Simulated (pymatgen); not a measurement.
# AuO₂F₆ seen with X-rays and with neutrons

AuO₂F₆, triclinic, space group P1̄ (No. 2); a = 4.933 Å, b = 4.973 Å, c = 5.006 Å, α = 101.3°, β = 90.6° and γ = 102.1°. Both patterns were computed from this one structure by kinematic theory, for X-rays of 0.6199 Å and neutrons of 1.5402 Å (nuclear scattering alone). The axis Q = 4π sin θ/λ doesn’t depend on the wavelength, so lines of the same planes stand at the same place.

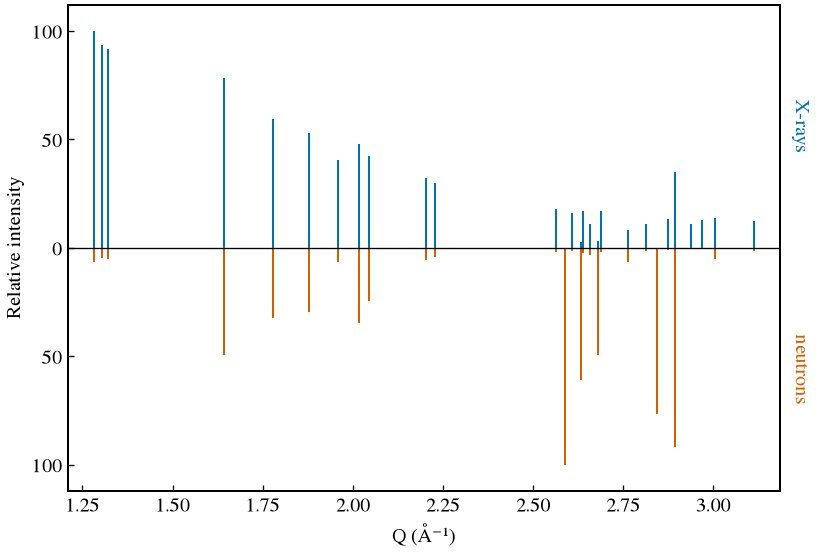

In the range that both cover, (001) (d = 4.901 Å) is the strongest line with X-rays and (111) (d = 2.428 Å) with neutrons. (012̄) goes from 3 % with X-rays to 61 % with neutrons. (001) goes from 100 % with X-rays to 7 % with neutrons. X-rays scatter from electrons, so Au with 79 of them outweighs O with 8, and the atoms' scattering falls off towards high Q. Neutrons scatter from nuclei, without such a fall-off, and with scattering lengths that have nothing to do with the number of electrons: 7.6 fm for Au, 5.7 fm for F and 5.8 fm for O. The X-ray pattern was computed with the atoms at rest, the neutron pattern with B factors of 0.4 to 0.8 Å². Both patterns are scaled to their strongest line in the range shown; lines under about 2 % are missing.

What the underlying runs cost (pymatgen, AuO2F6), all on 1 thread of Arm Neoverse V2, shared host:

| run | wall time |
| --- | --- |
| X-ray powder pattern | 1.2 s |
| neutron powder pattern | 1.2 s |
